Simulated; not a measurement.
# How phonons limit the conductivity of Al

Aluminum (Al) in the cubic space group Fm3̄m, a = 4.044 Å. Computed with PBE: phonons by linear response on 8 × 8 × 8 wavevectors and couplings interpolated to a 44 × 44 × 44 mesh, at the computed lattice constants.

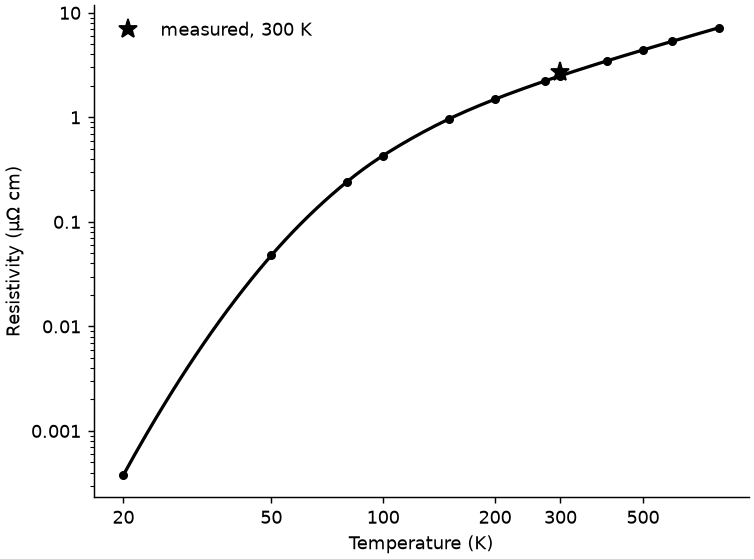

At 300 K scattering by phonons gives 2.50 μΩ cm. The measured resistivity of Al is 2.73 μΩ cm, so the calculation is 8 % too low. Above room temperature the resistivity rises as T to the power 1.08, almost in proportion to T. Between 20 and 50 K the resistivity rises as T to the power 5.3: fewer phonons are excited, and those that are scatter electrons through small angles. Between the two finest meshes of electron states the value at 300 K still changes by 3 %. Impurities, defects and surfaces, which add to the resistivity of a real sample, are left out.

Measured cost: 4.4 min on 1 × NVIDIA GB200 (shared by up to 2 runs) with 16 threads of Arm Neoverse V2, shared host (DFPT phonons and electron-phonon coupling, PBE, Al, 1 atom, k-mesh 24×24×24, cutoff 420 eV, q-mesh 8×8×8, dense mesh 44×44×44).
